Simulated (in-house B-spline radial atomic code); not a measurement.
Nd²⁺ (Z = 60, 58 electrons) in the configuration [Xe] 4f4 (high spin). All runs are non-relativistic, spin-polarised and spherical, computed with an in-house B-spline radial code. Wanted, and plotted below: the eigenvalue (eV) of the 4f up orbital by 11 methods.

The deepest is M06-2X (−24.0) and the shallowest TPSSh (−19.1), a spread of 4.93 eV. In order (eV): M06-2X (−24.0), LC-wPBE (−23.3), BHandHLYP (−23.2), wB97X (−23.1), CAM-B3LYP (−22.2), PBE0 (−20.8), r2SCAN0 (−20.8), HSE06 (−20.3), B97-1 (−20.3), B3LYP (−20.3), TPSSh (−19.1).

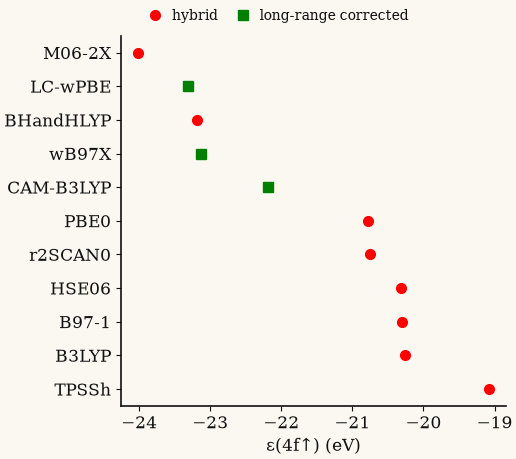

Run times: 11 timed runs behind this needed 0.31 to 1.8 s of wall time each (median 0.43 s), on one thread (processor not recorded).
